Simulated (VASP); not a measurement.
# Electron bands of WS₂

Tungstenite (WS₂) (space group P6₃/mmc, No. 194), a = 3.195 Å and c = 12.485 Å. The plot shows bands calculated in VASP with the PBE functional (9 × 9 × 2 k-points). Zero is the top of the valence band.

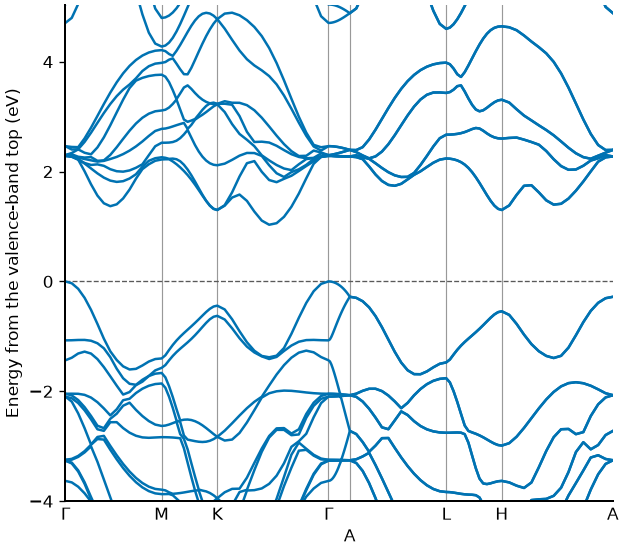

Along this path the valence-band top lies at Γ and the conduction-band bottom between K and Γ (about 47 % of the way from K). That makes an indirect gap of 1.03 eV. Vertical transitions start at 1.74 eV, at K. Gaps from PBE tend to fall short of measured ones, often by a third or more. Spin–orbit coupling is left out; with W in the crystal it would split and shift some of these bands, gaps included.

| point | highest filled (eV) | lowest empty (eV) | difference (eV) |
| --- | --- | --- | --- |
| Γ | 0.00 | 2.28 | 2.28 |
| M | −1.40 | 2.22 | 3.62 |
| K | −0.44 | 1.30 | 1.74 |
| A | −0.28 | 2.27 | 2.55 |
| L | −1.47 | 2.24 | 3.71 |
| H | −0.54 | 1.30 | 1.84 |

The run (VASP, SCF and bands, PBE, WS2, 6 atoms, k-mesh 9×9×2, cutoff 400 eV) took 38 s on 4 MPI ranks of Intel Xeon 6975P-C (Granite Rapids), shared host.
